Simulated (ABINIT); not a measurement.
A series of runs on SnO2 (Cassiterite).

It takes space group P4_2/mnm (No. 136, tetragonal). Conventional cell: a = 4.738 Å, b = 4.738 Å, c = 3.187 Å, α = 90.00°, β = 90.00°, γ = 90.00°. Nearest to Sn lie 6 O at 2.05 to 2.06 Å. Nearest to O lie 3 Sn at 2.05 to 2.06 Å. Farther neighbours and most contacts between anions are not listed.

```xyz
6
Lattice="4.7380 0.0000 0.0000 0.0000 4.7380 0.0000 0.0000 0.0000 3.1865" Properties=species:S:1:pos:R:3 pbc="T T T"
Sn    0.0000    0.0000    0.0000
Sn    2.3690    2.3690    1.5933
O     1.4471    1.4471    0.0000
O     0.9219    3.8161    1.5933
O     3.2909    3.2909    0.0000
O     3.8161    0.9219    1.5933
```

Geometry: measured (diffraction), ions relaxed with PBE. The runs that relaxed it are not among those shown.

Gaps on the mesh. One mesh (4×4×4), Godby-Needs plasmon pole, bands up to a fixed energy, so that their count changes with the cell; biaxial strain per length. The ions were relaxed in each strained cell. Program: ABINIT 10.8.3.

```csv
run,strain (%),PBE gap (eV),G0W0 gap (eV)
-2 %,-2,1.678,3.241
-1 %,-1,1.456,2.961
+0 %,0,1.247,2.697
+2 %,2,0.876,2.207
```

**Question.** Fit the last column against the strain by a parabola and predict the withheld run, +1 % (strain = 1). How good is the prediction?

A parabola y = a + b x + c x² by least squares on 4 rows; the slopes between neighbouring rows, -0.2800, -0.2640 and -0.2450 eV per %, show how far the series bends.

G0W0: 2.696 −0.2584 x +0.0069 x² eV, with an r.m.s. residual of 0.000 eV. It predicts 2.445 eV; the run gave 2.441 eV, a miss of −0.004 eV, 0 % of the range of the series. The prediction is good.

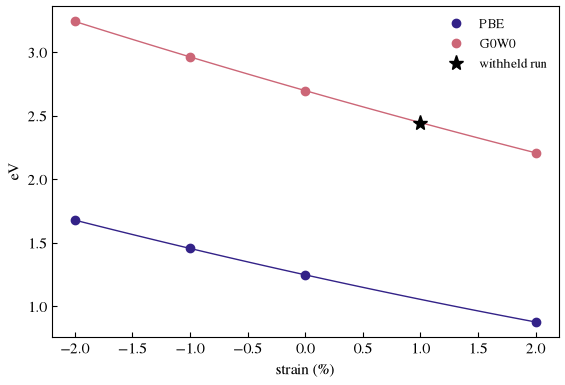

The fit and the withheld run.

At zero strain the slopes are −200 (PBE) and −258 (G0W0) meV per %.

Limits: not at the basis limit; no spin-orbit coupling; coarse k mesh.

Measured cost of this study's runs, whether or not they are used above (ABINIT, PBE, SnO2, 6 atoms, cutoff 42 Ha), all on 8 MPI ranks of Arm Neoverse N1, shared host:

| run | k-mesh | bands | screening cutoff | frequencies | runs | wall time |
| --- | --- | --- | --- | --- | --- | --- |
| SCF | 4×4×6 | – | – | – | 5 | 56 to 69 s each |
| states at fixed density | 4×4×4 | 116 to 122 | – | – | 5 | 96 s to 2.1 min each |
| screening | 4×4×4 | 106 to 112 | 4.8 Ha | plasmon pole | 5 | 4.1 to 6.7 min each |
| G0W0 self-energy | 4×4×4 | 106 to 112 | 4.8 Ha | plasmon pole | 5 | 11 to 13 s each |

Each time is that of one step. Some steps read the files of earlier runs, which need not all be listed here.

[Paths, hosts, dates, memory and timing lines, banners, echoed tables and standing remarks are left out of the program output.]

[Logs are printed without paths, hosts, clocks, repeated set-up lines and the standing remarks that a program may print on its own settings, such as how far it seeks lower states.]

[Runs of the session that timed out or met a known fault of the program may be left out.]

[Hosts, paths, dates, database ids (printed as entryN), source tags and the programs' standing remarks are cut or masked in the printed files.]

[G0W0 gaps are taken among the corrected bands and points alone; a level outside them can change the order at an edge.]

[Where the unnamed code stands beside ABINIT at settings called matched, ABINIT's density can come from a denser mesh and the files from another edition; pairs whose starting gaps differed by over 0.03 eV were left out, so agreement reads better than it is.]
